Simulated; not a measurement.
Run report: MgMnCrS₄, field-gradient calculation (part 1 of 3)

MgMnCrS₄ (Imma, 14 atoms in the cell), computed with DFT, PBE, plane waves, PAW, spin-polarised.

The structure derives from a Materials Project entry. Figures and captions count atoms from 1; the log counts them from 0 in places.

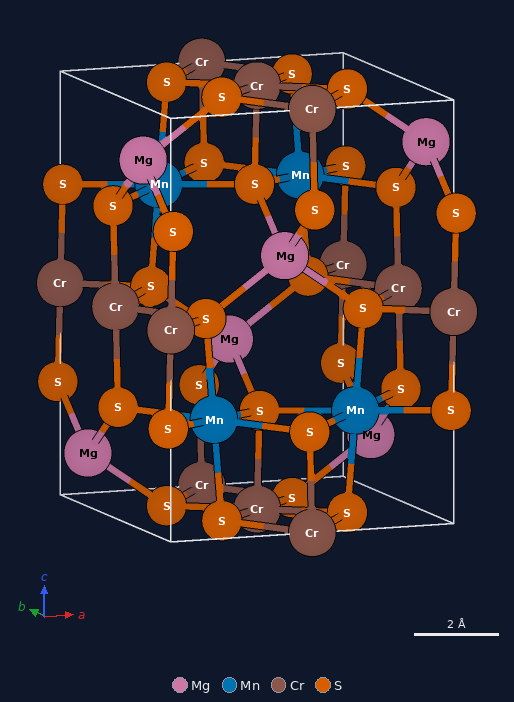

The structure (ball-and-stick view of the cell 2 times as large as that of the calculation, set on its symmetry axes, seen slightly off an axis). Near neighbours in the crystal (not all of them lie inside the picture): Mg has 4 S at 2.44 to 2.46 Å; Mn has 6 S at 2.46 to 2.47 Å; Cr has 6 S at 2.42 to 2.43 Å; S has 2 Cr at 2.43 Å, 1 Mg at 2.46 Å and 1 Mn at 2.47 Å; S has 1 Cr at 2.42 Å, 1 Mg at 2.44 Å and 2 Mn at 2.46 Å.

**Summary**

```json
{"quantity": "outcome", "value": "converged"}
{"quantity": "space group (tolerance 0.01 Å)", "value": "Imma (74)"}
{"quantity": "electrons treated", "value": "126"}
{"quantity": "free energy", "value": "−25629.0318 eV"}
{"quantity": "Fermi energy", "value": "7.810 eV"}
{"quantity": "net moment of the cell", "value": "13.99 μB"}
{"quantity": "integrated absolute moment", "value": "14.80 μB"}
{"quantity": "pressure", "value": "−0.29 GPa"}
{"quantity": "field gradient V_zz (10²¹ V/m²)", "value": "Mg 0.0922, Mg 0.0922, Mn −0.80, Mn −0.80, Cr −0.93, Cr −0.93, S −0.58, S 1.37 (the first 8 of 14 sites)"}
{"quantity": "largest force (length of the vector)", "value": "0.074 eV/Å"}
{"quantity": "hardware", "value": "1 thread of Arm Neoverse V1, 24 GiB of memory available, shared host"}
{"quantity": "wall time", "value": "10 min"}
{"quantity": "peak memory", "value": "2.5 GiB"}
```

**Remarks**

Settings chosen away from the usual ones: accuracy = "medium". The electronic state found may not be the lowest one. The program warns: another magnetic order may lie lower; the state was not tested for a lower one.

**The input**
```yaml
crystal:
  lattice:
    - [-3.6258762715, 3.6294526282, 5.1292732295]
    - [3.6258762715, -3.6294526282, 5.1292732295]
    - [3.6258762715, 3.6294526282, -5.1292732295]
  atoms:
    - { symbol: Mg, position: [0.876345, 0.126345, 0.75] }
    - { symbol: Mg, position: [0.123655, 0.873655, 0.25] }
    - { symbol: Mn, position: [0.5, 0.0, 0.0], spin: 4.0 }
    - { symbol: Mn, position: [0.5, 0.5, 0.5], spin: 4.0 }
    - { symbol: Cr, position: [0.5, 0.5, 0.0], spin: 3.0 }
    - { symbol: Cr, position: [0.0, 0.5, 0.5], spin: 3.0 }
    - { symbol: S, position: [0.7398325, 0.711732, 0.4718995] }
    - { symbol: S, position: [0.257989, 0.735332, 0.522657] }
    - { symbol: S, position: [0.712675, 0.735332, 0.977343] }
    - { symbol: S, position: [0.2601675, 0.732067, 0.9718995] }
    - { symbol: S, position: [0.287325, 0.264668, 0.022657] }
    - { symbol: S, position: [0.7398325, 0.267933, 0.0281005] }
    - { symbol: S, position: [0.2601675, 0.288268, 0.5281005] }
    - { symbol: S, position: [0.742011, 0.264668, 0.477343] }
magnetization:
  spin_polarized: true
kpoints:
  mp_grid: { grid: [7, 7, 7] }
scf:
  occupations: { method: fermi_dirac, width: 0.05 }
hamiltonian:
  xc: pbe
  pseudopotentials: { kind: paw }
output:
  forces: true
  stress: true
  populations: true
  efg:
    quadrupole_moments_barn: { Mg: 0.1994, Mn: 0.33, Cr: -0.15, S: -0.0694 }
    contact_densities: true
accuracy: medium
```

Run as:
```bash
dft run input.yaml --threads 1 --pin off --max-ram 3072MiB --backend cpu --events-out ev --progress --plain --runs-dir out
```

**Log**
```
Engine: dft, aarch64-unknown-linux-gnu
Pseudopotentials: kind: paw
Pseudopotential: Mg, paw, valence charge 10, recommended cutoff 420 eV (normal), Mg.paw
Pseudopotential: Mn, paw, valence charge 15, recommended cutoff 420 eV (normal), Mn.paw
Pseudopotential: Cr, paw, valence charge 14, recommended cutoff 420 eV (normal), Cr.paw
Pseudopotential: S, paw, valence charge 6, recommended cutoff 420 eV (normal), S.paw
Functional definition: PBE
  parameter kappa = 0.804
  parameter beta = 0.06672455060314922
  exchange = pbe_x(kappa = kappa, mu = beta*pi^2/3)
  correlation = pbe_c(beta = beta)
Crystal: 14 atoms, lattice volume = 270.004 Å³
Basis set: ecut = 420 eV, 5209 PW (Γ), exchange–correlation on 100×100×100 points (8 copies of the dense FFT grid, shifted against one another)
Bands: 84, of which v1, the nominal top of the filled ones, is band 63 counted from 1 (62 counted from 0)
Symmetry: 8 space group operations
Space group: Imma (ITA 74), of the structure as read, at distance tolerance 6.5e-5 Å
Magnetic group: BNS 74.554 (UNI 652), of the structure as read, at distance tolerance 6.5e-5 Å
k-points: 64 of 343
Non-local potential: Mg, projectors of the file, l = 0: 3, l = 1: 2, l = 2: 1
Non-local potential: Mn, projectors of the file, l = 0: 3, l = 1: 2, l = 2: 3, l = 3: 1
Non-local potential: Cr, projectors of the file, l = 0: 3, l = 1: 2, l = 2: 3, l = 3: 1
Non-local potential: S, projectors of the file, l = 0: 2, l = 1: 2, l = 2: 2
PAW form: soft (Blöchl's): semilocal exchange-correlation on the pseudo side does not see the compensation charge
PAW one-centre angular grid: Mg, 110 points (default); XC on 64 Gauss nodes
PAW one-centre angular grid: Mn, 590 points (default); XC on 64 Gauss nodes
PAW one-centre angular grid: Cr, 590 points (default); XC on 64 Gauss nodes
PAW one-centre angular grid: S, 110 points (default); XC on 64 Gauss nodes
Initial density: superposition of atomic densities (chi_scale 0.1, normalization cell, long waves kept (reshape's long-wave potential 0.02 eV rms))
Starting moments: Σ|m| = 14 μB on 4 of 14 sites
Initial wavefunctions: pseudopotential atomic-orbital guess
Functional: x = pbe(κ = 0.804, μ = 0.2195149727645171), c = pbe(β = 0.06672455060314922)
```
